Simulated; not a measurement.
# AlIn2N3: vacancy-rich cells, part 2 of 4

Aim: for AlIn2N3, follow energy, volume and gap as vacancies are made.

DFT PBE, scalar-relativistic, plane waves, PAW. The steps go on from the part before.

## (4) More of the same log: 1 of 4 Al atoms taken out at random

The log, continued:

```text
SCF iter   6: F=—  HF=-51002.410153 eV  |F-HF|=—  |Δ(HF+E_count)|=   2.08e-7  Δρ=2.32e-5  dr2=3.11e-6  ethr=5.90e-9  ⟨swp⟩=2.3  Hψ=1182  notcnv=0
SCF iter   7: F=—  HF=-51002.410153 eV  |F-HF|=—  |Δ(HF+E_count)|=   1.33e-7  Δρ=1.35e-5  dr2=9.67e-7  ethr=1.80e-9  ⟨swp⟩=1.0  Hψ=660  notcnv=0
SCF iter   8: F=-51002.410153 eV  HF=-51002.410153 eV  |F-HF|=6.80e-8  |Δ(HF+E_count)|=   5.03e-8  Δρ=4.51e-6  dr2=9.32e-8  ethr=2.12e-10  ⟨swp⟩=7.7  Hψ=2400  notcnv=0
SCF 5 converged in 8 iterations: F = -51002.410153 eV  dr2 = 9.32e-8
relax step   5: F+E_penalty+E_count = -51002.41015274 eV  Δ(F+E_penalty+E_count) = -1.147e-3 eV  max|allowed force component| = 8.500e-3 eV/Å  Δτ_max = 0.0056 Å  P = +0.006 GPa  Ω = 343.573 Å³  energy of the carried Pulay correction = -2.007e-2 eV  (8 SCF iters, dr2 threshold 3.67e-7 eV, accepted)
Initial wavefunctions: pseudopotential atomic-orbital guess (no wavefunctions were taken with the density)
iter 1 solved again at ethr=1.10e-7 eV; its pass at ethr=3.10e-3 eV (dr2=1.90e-4 eV) is discarded
SCF iter   1: F=—  HF=-51002.432432 eV  |F-HF|=—  |Δ(HF+E_count)|=         —  Δρ=1.38e-4  dr2=1.19e-5  ethr=1.10e-7  ⟨swp⟩=4.0  Hψ=4438  notcnv=0
preconditioner: auto → LDOS  [metal: Δε(μ)=0.079 eV  Ē_g=14.216 eV  σ=0.100 eV  W_gap=0.42  n_scr=84 (ndim 8)  ℏωp=26.3 eV  f_vac=0.019  D(μ)=12.45/eV (n_scr^D=104)  β→1.0]
SCF iter   2: F=—  HF=-51002.432761 eV  |F-HF|=—  |Δ(HF+E_count)|=   3.29e-4  Δρ=4.39e-5  dr2=5.46e-6  ethr=6.90e-9  ⟨swp⟩=2.0  Hψ=1184  notcnv=0
SCF iter   3: F=—  HF=-51002.432760 eV  |F-HF|=—  |Δ(HF+E_count)|=   1.27e-6  Δρ=1.31e-5  dr2=5.66e-7  ethr=3.16e-9  ⟨swp⟩=3.0  Hψ=1318  notcnv=0
SCF iter   4: F=—  HF=-51002.432760 eV  |F-HF|=—  |Δ(HF+E_count)|=   6.93e-8  Δρ=3.60e-6  dr2=4.95e-8  ethr=3.27e-10  ⟨swp⟩=2.7  Hψ=1334  notcnv=0
SCF iter   5: F=—  HF=-51002.432760 eV  |F-HF|=—  |Δ(HF+E_count)|=  3.13e-10  Δρ=1.86e-6  dr2=1.64e-8  ethr=4.79e-12  ⟨swp⟩=7.3  Hψ=2458  notcnv=0
SCF iter   6: F=-51002.432760 eV  HF=-51002.432760 eV  |F-HF|=3.78e-9  |Δ(HF+E_count)|=  5.24e-10  Δρ=1.03e-6  dr2=5.06e-9  ethr=4.79e-12  ⟨swp⟩=3.8  Hψ=1755  notcnv=0
SCF 6 converged in 6 iterations: F = -51002.432760 eV  dr2 = 5.06e-9
relax step   6: F+E_penalty+E_count = -51002.43275981 eV  Δ(F+E_penalty+E_count) = -2.261e-2 eV  max|allowed force component| = 8.592e-3 eV/Å  Δτ_max = 0.0000 Å  P = +0.099 GPa  Ω = 343.573 Å³  stress off target by 1.25e-1 GPa  SCF on the basis re-selected at this cell (its energy is not comparable with the rows above)  (6 SCF iters)
basis re-selected at this cell: Δ(F+E_penalty+E_count) = -2.261e-2 eV, ΔP = +0.093 GPa vs the last step (what re-selecting the basis moved, of the pressure what is left beyond the Pulay correction that the steps carried, after the strain that the cell walked since its last selection, with what the two solves' SCF thresholds leave and, on support functions, any second-order correction that the steps lacked; it is no measure of the basis error at this ecutwfc). This SCF's stress stands 1.25e-1 GPa from its target on what of the cell is left free (relax.cell.stress_tol is 3.00e-1 GPa) and its largest allowed force component is 8.59e-3 eV/Å (relax.f_tol is 4.00e-2 eV/Å): within both
SCF converged after 6 iterations
Free energy (F): -51002.432760 eV
Harris-Foulkes:  -51002.432760 eV  (|F-HF|=3.78e-9)
Internal energy: -51002.370491 eV  (E = F + TS)
E sigma→0 (E₀):  -51002.401626 eV
Entropy (-TS):   -0.062269 eV (-2.707 meV/atom)
Fermi energy:    7.789655 eV
--- Per-component energies (eV) ---
  E_band       = -175.962234
  E_kinetic    = 3570.609671
  E_local      = -12299.321518  (includes V_loc(G=0)·N_el)
  E_nonlocal   = 3532.637080
  E_hartree    = 4751.710363
  E_xc         = -2550.920853
  E_vxc        = -1783.816122  (∫ρ·V_xc dr)
  E_paw        = -36189.564880  (= ΣΔE_a)
  E_vpaw       = -2699.492985  (= ΣTr[D̂ρ^β])
  E_aug_tail   = 0.001302  (compensation charges beyond the density's cutoff)
  E_ewald      = -11817.521656
  E_smearing   = -0.062269  (= −TS)
  E_closure    = 0.000000  (closes the sum)
  Σ components = -51002.432760   (vs F -51002.432760, Δ=0.00e0)
--- Forces (eV/Å), atoms counted from 1 ---
  atom   1  Al    -0.00044813     0.00859213    -0.00358962
  atom   2  Al     0.00000176     0.00330245    -0.00525056
  atom   3  Al    -0.00054202     0.00235151    -0.00206646
  atom   4  In    -0.00242972    -0.00113673    -0.00617116
  atom   5  In     0.00231737    -0.00179803     0.00225082
  atom   6  In     0.00178742    -0.00176053    -0.00569423
  atom   7  In    -0.00225011    -0.00204446     0.00255634
  atom   8  In     0.00524506     0.00254415     0.00765716
  atom   9  In    -0.00295619    -0.00293813     0.00300095
  atom  10  In    -0.00517843     0.00154936     0.00696315
  atom  11  In     0.00282033    -0.00321379     0.00298888
  atom  12  N     -0.00144563    -0.00145296     0.00044865
  atom  13  N     -0.00192709     0.00187657    -0.00062353
  atom  14  N      0.00118444    -0.00175250    -0.00058813
  atom  15  N      0.00295431     0.00264075    -0.00069117
  atom  16  N     -0.00085856    -0.00045315    -0.00253126
  atom  17  N      0.00330622    -0.00055244    -0.00361037
  atom  18  N      0.00166862    -0.00054860    -0.00175002
  atom  19  N     -0.00289897    -0.00068861    -0.00419504
  atom  20  N     -0.00003946     0.00090254     0.00807673
  atom  21  N     -0.00014248    -0.00537076     0.00656696
  atom  22  N     -0.00008226    -0.00193269     0.00151526
  atom  23  N     -0.00008650     0.00188694    -0.00529216
  max |Σ_I F_I| component: 2.88e-5 eV/Å
--- Stress (GPa, compression-positive) ---
        0.079665       0.001033       0.000063
        0.001033       0.104306      -0.015685
        0.000063      -0.015676       0.113072
  P = ⅓ Tr σ = 0.0990 GPa (0.990 kbar)
--- Band table (eV; the first three rows and the last of 6) ---
  k-point 0: bands = ["-6.8437", "-6.8189", "-6.7615", "-6.6296", "-6.6026", "-6.5950", "-6.5527", "-6.4892", "-6.3776", "-6.3492", "-6.3389", "-6.2809", "-5.4250", "-5.3903", "-5.3841", "-5.3678", "-5.3582", "-5.3376", "-5.3353", "-5.3310", "-5.3005", "-5.2785", "-5.2705", "-5.2634", "-5.2445", "-5.2334", "-5.2163", "-5.2138", "-5.2023", "-5.1984", "-5.1751", "-5.1643", "-5.1438", "-5.1405", "-5.1280", "-5.1268", "-5.1145", "-5.0973", "-5.0707", "-5.0483", "-5.0310", "-4.6536", "-4.5774", "-4.1549", "-3.9826", "-3.6729", "-3.5991", "-3.5927", "-3.4198", "-3.3751", "-3.1044", "-3.0917", "2.4119", "2.7608", "2.8893", "3.0657", "3.1433", "3.1909", "3.2452", "3.5060", "3.8944", "3.9280", "4.0929", "4.4992", "4.8571", "5.1606", "5.1787", "5.2966", "5.3305", "5.7007", "5.8790", "5.9898", "6.1031", "6.1854", "6.2371", "6.2494", "6.4966", "6.5869", "6.8064", "6.9741", "7.0572", "7.0585", "7.2538", "7.3430", "7.3435", "7.5910", "7.9276", "7.9540", "9.7578", "11.3705", "11.3955", "11.6582", "11.8138", "12.8859", "12.9564", "13.4561", "13.5237", "13.6256", "13.6999", "13.9507", "13.9717", "14.3078", "14.3669", "14.5615", "14.7648", "14.8831", "15.2803", "15.4586", "15.6773", "15.8523"]
  k-point 1: bands = ["-6.8530", "-6.7976", "-6.7565", "-6.6595", "-6.6332", "-6.5470", "-6.5240", "-6.4833", "-6.4136", "-6.3614", "-6.3313", "-6.2845", "-5.4256", "-5.3912", "-5.3901", "-5.3748", "-5.3582", "-5.3555", "-5.3250", "-5.3080", "-5.2870", "-5.2773", "-5.2684", "-5.2522", "-5.2477", "-5.2414", "-5.2252", "-5.2032", "-5.1923", "-5.1852", "-5.1702", "-5.1637", "-5.1588", "-5.1471", "-5.1341", "-5.1230", "-5.1177", "-5.0988", "-5.0786", "-5.0562", "-5.0238", "-4.6888", "-4.6167", "-4.0250", "-3.9469", "-3.7412", "-3.6181", "-3.5917", "-3.4964", "-3.3706", "-3.1200", "-2.9971", "2.5176", "2.5733", "2.6487", "2.9214", "2.9625", "3.0810", "3.4545", "3.6197", "4.0807", "4.2220", "4.5231", "4.6089", "4.8257", "4.9913", "5.1396", "5.3672", "5.4051", "5.5587", "5.7784", "5.9354", "6.0918", "6.1526", "6.2822", "6.3465", "6.4763", "6.5155", "6.7101", "6.8994", "6.9360", "7.0272", "7.2507", "7.2879", "7.3583", "7.4937", "7.8774", "7.9342", "9.8743", "11.3362", "11.6100", "12.0240", "12.4663", "12.6661", "12.7814", "12.9416", "13.3070", "13.4228", "13.6812", "13.9565", "14.1272", "14.2058", "14.5401", "14.6492", "14.6855", "15.0259", "15.3088", "15.5151", "15.6608", "15.9617"]
  k-point 2: bands = ["-6.8920", "-6.8005", "-6.7072", "-6.6509", "-6.6003", "-6.5562", "-6.5050", "-6.4877", "-6.4310", "-6.3469", "-6.2902", "-6.2624", "-5.4023", "-5.3721", "-5.3716", "-5.3630", "-5.3450", "-5.3343", "-5.3267", "-5.3096", "-5.2968", "-5.2815", "-5.2759", "-5.2619", "-5.2434", "-5.2376", "-5.2234", "-5.2152", "-5.2052", "-5.1868", "-5.1851", "-5.1651", "-5.1524", "-5.1350", "-5.1316", "-5.1132", "-5.1102", "-5.1003", "-5.0592", "-5.0410", "-5.0277", "-4.3751", "-4.2612", "-4.2275", "-4.0487", "-3.9588", "-3.9278", "-3.7742", "-3.6754", "-3.3963", "-3.1600", "-3.0481", "2.6162", "2.8005", "2.9967", "3.0138", "3.0904", "3.2167", "3.3209", "3.5967", "3.6871", "3.7349", "4.4075", "4.7886", "4.9002", "5.2519", "5.2915", "5.5841", "5.7591", "5.9483", "6.0321", "6.0750", "6.0889", "6.1585", "6.1959", "6.3343", "6.4561", "6.6505", "6.7343", "6.8336", "6.8790", "6.8808", "7.0160", "7.1425", "7.2011", "7.5397", "7.8605", "7.8972", "10.1375", "11.6080", "11.6225", "11.9578", "12.1906", "12.2837", "12.4599", "12.7289", "12.8759", "13.3395", "13.4911", "13.7425", "13.9232", "14.0959", "14.1628", "14.4624", "14.5642", "15.0176", "15.2795", "15.3183", "15.9685", "16.1083"]
  k-point 5: bands = ["-6.8947", "-6.7844", "-6.7153", "-6.6560", "-6.5992", "-6.5470", "-6.5186", "-6.4890", "-6.3911", "-6.3591", "-6.2956", "-6.2551", "-5.3872", "-5.3820", "-5.3637", "-5.3590", "-5.3448", "-5.3415", "-5.3280", "-5.3246", "-5.2782", "-5.2774", "-5.2687", "-5.2670", "-5.2426", "-5.2302", "-5.2133", "-5.2013", "-5.1876", "-5.1839", "-5.1761", "-5.1716", "-5.1516", "-5.1389", "-5.1181", "-5.1110", "-5.1057", "-5.0935", "-5.0530", "-5.0164", "-4.8538", "-4.6131", "-4.5629", "-4.5392", "-4.2306", "-3.8088", "-3.7349", "-3.5739", "-3.5044", "-3.3814", "-3.1030", "-3.0680", "2.6796", "2.7388", "2.8034", "2.9353", "2.9964", "3.2486", "3.6201", "3.8439", "3.8844", "4.0709", "4.3313", "4.5336", "4.6817", "4.8165", "5.0444", "5.4226", "5.5610", "5.6756", "5.8895", "5.9829", "6.0538", "6.3152", "6.4071", "6.4331", "6.4686", "6.7042", "6.7514", "6.9034", "6.9375", "7.1004", "7.1036", "7.2373", "7.4045", "7.6997", "7.7187", "7.8861", "11.1085", "11.2640", "11.3740", "11.7754", "12.1081", "12.2681", "12.8509", "12.9092", "12.9245", "13.0817", "13.2862", "13.8269", "14.0382", "14.1245", "14.3025", "14.6071", "14.6205", "14.9922", "15.2509", "15.3164", "15.6302", "15.7758"]
--- Relaxed structure (5 steps of the walk, 5 accepted, 1 SCFs on fresh bases) ---
  F+E_penalty+E_count = -51002.43275981 eV   max|allowed force component| = 8.592e-3 eV/Å   (the final SCF, on the basis selected at the relaxed cell)
  cell:  # Å, volume = 343.5732 Å³
    - [-4.521864178454907e-5, 5.962788119801604, -0.007280055024664164]
    - [5.16058465171542, 2.988115441742609, -5.586323195250038]
    - [-5.16058834157955, 2.9881940080044243, -5.586284345969875]
  atoms:
    - { symbol: Al, position: [0.16752439747513903, 0.5007384176194113, 0.5014909299157005] }
    - { symbol: Al, position: [0.6494005085554352, 0.010888925390335154, 0.01164965212565817] }
    - { symbol: Al, position: [0.08301687267563945, 0.25741585722812926, 0.2581750066196098] }
    - { symbol: In, position: [0.6664323690822143, 0.670631131231049, 0.3407353196990006] }
    - { symbol: In, position: [0.16696599744108642, 0.16691136925434347, 0.8461288061374546] }
    - { symbol: In, position: [0.6664371964321192, 0.33999346302974787, 0.6713867178349128] }
    - { symbol: In, position: [0.16697304405995506, 0.8453586342002128, 0.16766805917195743] }
    - { symbol: In, position: [0.06412322598223452, 0.593980672352745, 0.914522228292424] }
    - { symbol: In, position: [0.5739507266320332, 0.09179083894900272, 0.41837710228046177] }
    - { symbol: In, position: [0.0641374669487712, 0.9137637138672371, 0.5947393697286301] }
    - { symbol: In, position: [0.5739604755293254, 0.4176189238755375, 0.09253643919921867] }
    - { symbol: N, position: [0.3432629703420751, 0.9853156123848827, 0.6462695515865409] }
    - { symbol: N, position: [0.8718481139308235, 0.45759841112791755, 0.15562538977404813] }
    - { symbol: N, position: [0.34329120421142145, 0.6455069861656407, 0.9860441544861773] }
    - { symbol: N, position: [0.8718407713367851, 0.15485980116732384, 0.4583678582110199] }
    - { symbol: N, position: [0.2619919706121674, 0.40649590821348147, 0.7095253011170997] }
    - { symbol: N, position: [0.7587535601762662, 0.909239786723794, 0.21229776587714894] }
    - { symbol: N, position: [0.2619891511880057, 0.7087708116337034, 0.40726480109116703] }
    - { symbol: N, position: [0.75875902827765, 0.21153271508894905, 0.9099922177425779] }
    - { symbol: N, position: [0.8236595939309309, 0.8419535498196337, 0.842715448784817] }
    - { symbol: N, position: [0.3079310303267141, 0.3278951847413393, 0.32864428632718756] }
    - { symbol: N, position: [0.8223636547836457, 0.5449589062533601, 0.5457016716922003] }
    - { symbol: N, position: [0.28320370916955906, 0.08342540958222362, 0.08418745080498694] }
```

Run time: 68 s. Hardware: 4 threads of Arm Neoverse V1, shared host; peak memory 1 GiB.

Step by step:

| step | energy from step 1 (eV/cell) | largest force component (eV/Å) | pressure (GPa) | volume (Å³) |
| --- | --- | --- | --- | --- |
| 1 | 0.0000 | 1.4641 | -0.19 | 335.23 |
| 2 | -0.5657 | 0.7063 | -0.79 | 341.37 |
| 3 | -0.7113 | 0.1745 | -0.01 | 342.94 |
| 4 | -0.7187 | 0.0767 | 0.00 | 343.63 |
| 5 | -0.7199 | 0.0085 | 0.01 | 343.57 |
| 6 | -0.7425 | 0.0086 | 0.10 | 343.57 |

Step 1 is the start. Step 6 repeats the geometry before on a plane-wave basis chosen anew for that cell, so the energy can jump there without any move; the table keeps such jumps.

| input's cell | before | after | change |
| --- | --- | --- | --- |
| a (Å) | 5.923 | 5.963 | +0.7 % |
| b (Å) | 8.093 | 8.171 | +1.0 % |
| c (Å) | 8.093 | 8.171 | +1.0 % |
| α (°) | 78.96 | 78.33 | -0.62° |
| β (°) | 68.54 | 68.50 | -0.04° |
| γ (°) | 68.54 | 68.50 | -0.04° |
| volume (Å³/atom) | 14.58 | 14.94 | +2.5 % |

The atom that moved most is N22, by 0.42 Å, apart from the change of the cell.

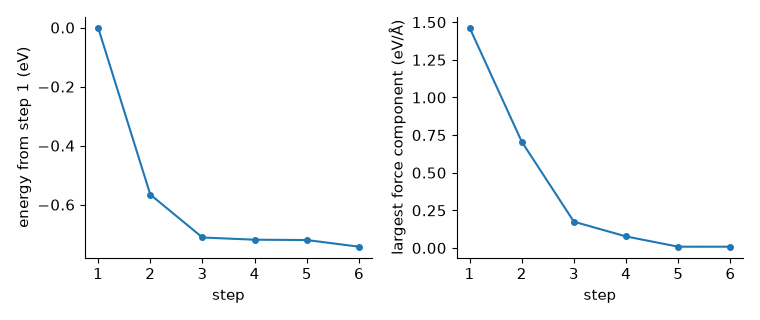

How energy and force went from step to step.

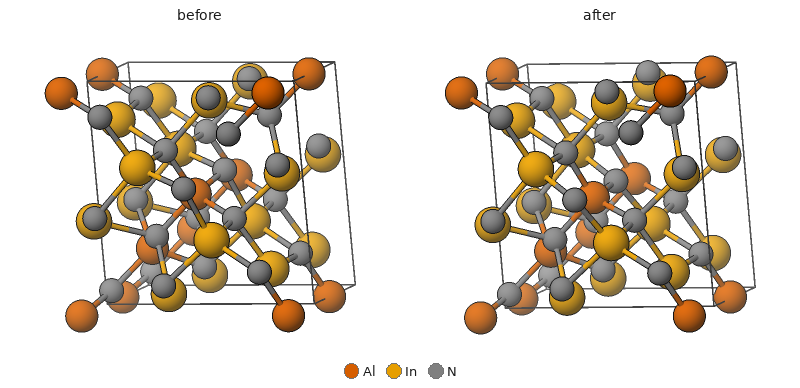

Before and after, at one scale, seen slightly off an axis. 2×1×1 cells are drawn; atoms on the faces stand again on the opposite ones.

(Continued in part 3 of 4.)
